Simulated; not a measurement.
## Run report: KMgH3, single-point calculation

- system: KMgH3 (P4mm, 5 atoms in the cell)
- method: DFT PBE, scalar-relativistic, plane waves, PAW, no spin polarisation

The structure derives from an entry of the Crystallography Open Database. Figures and captions count atoms from 1; the log counts them from 0 in places.

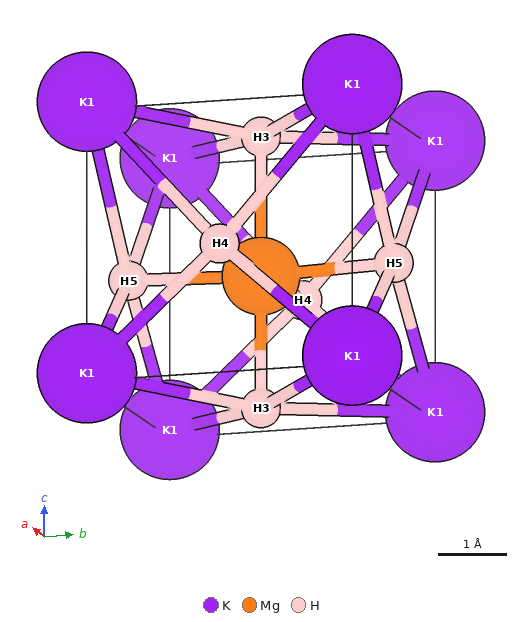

The input geometry (ball-and-stick view of the cell of the calculation, set on other vectors, seen at an oblique angle; atoms are numbered from 1 in the order of the input).

**The input**
```yaml
crystal:
  lattice:
    - [4.125625, 0.0, 0.0]
    - [0.0, 4.125625, 0.0]
    - [0.0, 0.0, 4.125625]
  atoms:
    - { symbol: K, position: [0.0283475959, 0.0, 0.0] }
    - { symbol: Mg, position: [0.4577639752, 0.5, 0.5] }
    - { symbol: H, position: [-0.028538934, 0.5, 0.5] }
    - { symbol: H, position: [0.4736959432, 0.0, 0.5] }
    - { symbol: H, position: [0.4736959432, 0.5, 0.0] }
basis:
  ecutwfc: 520.0
kpoints:
  mp_grid: { grid: [8, 8, 8] }
hamiltonian:
  xc: pbe
  pseudopotentials: { kind: paw }
scf:
  occupations: { method: gaussian, width: 0.05 }
output:
  forces: true
  stress: true
  eigenvalues: true
```

Hardware: 1 thread of Arm Neoverse N1, 98 GiB of memory available, shared host.

Command:
```bash
dft run input.yaml --threads 1 --pin off --max-ram 2048MiB --backend cpu --events-out ev --progress --plain --runs-dir out
```

**Log**
```
Engine: dft, aarch64-unknown-linux-gnu
Pseudopotentials: kind: paw
Pseudopotential: K, paw, valence charge 9, recommended cutoff 420 eV (normal), K.paw
Pseudopotential: Mg, paw, valence charge 10, recommended cutoff 420 eV (normal), Mg.paw
Pseudopotential: H, paw, valence charge 1, recommended cutoff 420 eV (normal), H.paw
Functional definition: PBE
  parameter kappa = 0.804
  parameter beta = 0.06672455060314922
  exchange = pbe_x(kappa = kappa, mu = beta*pi^2/3)
  correlation = pbe_c(beta = beta)
Crystal: 5 atoms, lattice volume = 70.221 Å³
Basis set: ecut = 520 eV, 1863 PW (Γ), exchange–correlation on 64×64×64 points (8 copies of the dense FFT grid, shifted against one another)
Bands: 16, of which v1, the nominal top of the filled ones, is band 11 counted from 1 (10 counted from 0)
Symmetry: 8 space group operations
Space group: P4mm (ITA 99), of the structure as read, at distance tolerance 4.1e-5 Å
k-points: 75 of 512 (time reversal used)
Non-local potential: K, projectors of the file, l = 0: 3, l = 1: 2, l = 2: 2
Non-local potential: Mg, projectors of the file, l = 0: 3, l = 1: 2, l = 2: 1
Non-local potential: H, projectors of the file, l = 0: 2, l = 1: 1
PAW form: soft (Blöchl's): semilocal exchange-correlation on the pseudo side does not see the compensation charge
PAW one-centre angular grid: K, 110 points (default); XC on 64 Gauss nodes
PAW one-centre angular grid: Mg, 110 points (default); XC on 64 Gauss nodes
PAW one-centre angular grid: H, 110 points (default); XC on 64 Gauss nodes
Initial density: superposition of atomic densities (neutral atoms: chi_scale 0, normalization atom), corrected by the library's trained network
Initial wavefunctions: pseudopotential atomic-orbital guess
Functional: x = pbe(κ = 0.804, μ = 0.2195149727645171), c = pbe(β = 0.06672455060314922)
SCF iter   1: F=—  HF=-3510.408297 eV  |F-HF|=—  |Δ(HF+E_count)|=         —  Δρ=5.17e-4  dr2=1.39e-4  ethr=1.77e-3  ⟨swp⟩=5.8  Hψ=6685  notcnv=0
preconditioner: auto → Resta (q_TF=auto, 2.248 Å⁻¹)  ε∞=2.3  [insulator: Δε(μ)=2.202 eV  Ē_g=13.491 eV  σ=0.050 eV  W_gap=1.00  n_scr=18 (ndim 8)  ℏωp=15.4 eV  f_vac=0.000  D(μ)=0.00/eV (n_scr^D=0)  ε∞_Penn≈2.3]
SCF iter   2: F=—  HF=-3510.407363 eV  |F-HF|=—  |Δ(HF+E_count)|=   9.34e-4  Δρ=3.03e-4  dr2=4.97e-5  ethr=6.34e-7  ⟨swp⟩=3.3  Hψ=2949  notcnv=0
SCF iter   3: F=—  HF=-3510.407364 eV  |F-HF|=—  |Δ(HF+E_count)|=   1.21e-6  Δρ=1.33e-4  dr2=1.08e-5  ethr=2.26e-7  ⟨swp⟩=2.2  Hψ=1959  notcnv=0
automatic band count: iteration 3 solves 15 bands in place of 16: the levels show a gap, and the empty bands left out lie too high to hold charge; the band table lists the bands solved (type scf.n_extra_bands for more)
SCF iter   4: F=—  HF=-3510.407372 eV  |F-HF|=—  |Δ(HF+E_count)|=   8.09e-6  Δρ=3.98e-5  dr2=1.18e-6  ethr=4.91e-8  ⟨swp⟩=3.0  Hψ=1950  notcnv=0
SCF iter   5: F=—  HF=-3510.407373 eV  |F-HF|=—  |Δ(HF+E_count)|=   8.08e-7  Δρ=2.12e-5  dr2=1.78e-7  ethr=5.38e-9  ⟨swp⟩=2.0  Hψ=1575  notcnv=0
SCF iter   6: F=-3510.407373 eV  HF=-3510.407373 eV  |F-HF|=2.46e-8  |Δ(HF+E_count)|=   7.76e-8  Δρ=7.12e-6  dr2=2.00e-8  ethr=4.55e-10  ⟨swp⟩=4.9  Hψ=4372  notcnv=0
SCF 1 converged in 6 iterations: F = -3510.407373 eV  dr2 = 2.00e-8
  greatest PAW one-centre occupation: 1.000 electrons in one spin orbital (limit 2), on the Mg atom at site 1 (counted from 0), in its partial waves of l = 0
SCF converged after 6 iterations
Free energy (F): -3510.407373 eV
Harris-Foulkes:  -3510.407373 eV  (|F-HF|=2.46e-8)
Internal energy: -3510.407373 eV  (E = F + TS)
E sigma→0 (E₀):  -3510.407373 eV
Fermi energy:    3.606628 eV
--- Per-component energies (eV) ---
  E_band       = -486.073935
  E_kinetic    = 369.913588
  E_local      = -2318.263101  (includes V_loc(G=0)·N_el)
  E_nonlocal   = 111.859707
  E_hartree    = 823.386777
  E_xc         = -191.275432
  E_vxc        = -237.303170  (∫ρ·V_xc dr)
  E_paw        = -1075.817474  (= ΣΔE_a)
  E_vpaw       = -59.052654  (= ΣTr[D̂ρ^β])
  E_aug_tail   = -0.000913  (compensation charges beyond the density's cutoff)
  E_ewald      = -1230.210524
  E_smearing   = -0.000000  (= −TS)
  E_closure    = 0.000000  (closes the sum)
  Σ components = -3510.407373   (vs F -3510.407373, Δ=0.00e0)
--- Forces (eV/Å), atoms counted from 1 ---
  atom   1  K     -0.43809412    -0.00000000     0.00000000
  atom   2  Mg     0.41141832     0.00000000     0.00000000
  atom   3  H      0.05271639     0.00000000     0.00000000
  atom   4  H     -0.01301086    -0.00000000     0.00000000
  atom   5  H     -0.01301086     0.00000000     0.00000000
  max |Σ_I F_I| component: 1.89e-5 eV/Å
--- Stress (GPa, compression-positive) ---
       -1.939267       0.000000       0.000000
        0.000000      -1.886400       0.000000
        0.000000       0.000000      -1.886400
  P = ⅓ Tr σ = -1.9040 GPa (-19.040 kbar)
--- Band table (eV; the first three rows and the last of 75) ---
  k-point 0: bands = ["-71.9107", "-38.6641", "-38.6641", "-38.6617", "-26.4765", "-9.9430", "-9.9426", "-9.9426", "-2.6287", "2.1098", "2.1691", "7.9622", "8.1370", "8.1370", "10.5852"]
  k-point 1: bands = ["-71.9107", "-38.6642", "-38.6641", "-38.6617", "-26.4752", "-9.9716", "-9.9403", "-9.9401", "-2.4928", "1.8879", "2.2024", "7.9440", "8.0955", "8.1885", "10.3122"]
  k-point 2: bands = ["-71.9107", "-38.6646", "-38.6641", "-38.6617", "-26.4721", "-10.0391", "-9.9347", "-9.9342", "-2.1062", "1.2679", "2.3188", "7.9067", "7.9869", "8.4998", "9.5045"]
  k-point 74: bands = ["-71.9107", "-38.6650", "-38.6650", "-38.6626", "-26.4519", "-10.0526", "-10.0526", "-10.0454", "0.6093", "0.6103", "0.6103", "4.7095", "8.0518", "8.0518", "8.1417"]
```

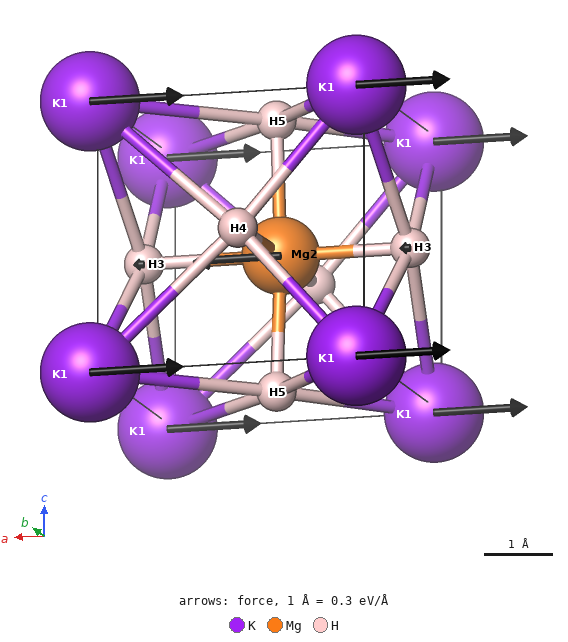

Forces on the atoms as black arrows (ball-and-stick view of the cell of the calculation, seen at an oblique angle; atoms are numbered from 1 in the order of the input); the smallest are left out. The largest act on K1 (0.44 eV/Å); Mg2 (0.41 eV/Å). The geometry is not a stationary point of this energy.

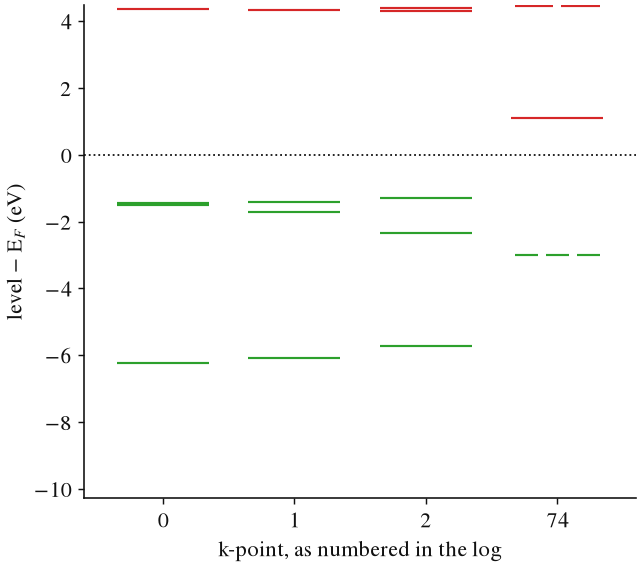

Kohn–Sham levels near the Fermi level (dotted) at the few k-points that the log prints; levels within 0.02 eV of each other stand side by side. Among these points the highest filled and lowest empty levels are 2.39 eV apart; the gap on the full mesh, 2.21 eV, has an edge at a point that isn't printed.

**Results in brief**

```tsv
quantity	value
outcome	converged
space group (tolerance 0.01 Å)	P4mm (99)
electrons treated	22
free energy	−3510.4074 eV
Fermi energy	3.607 eV
gap on the k-point mesh	2.21 eV
pressure	−1.90 GPa
largest force (length of the vector)	0.438 eV/Å
wall time	16 s
peak memory	0.4 GiB
```
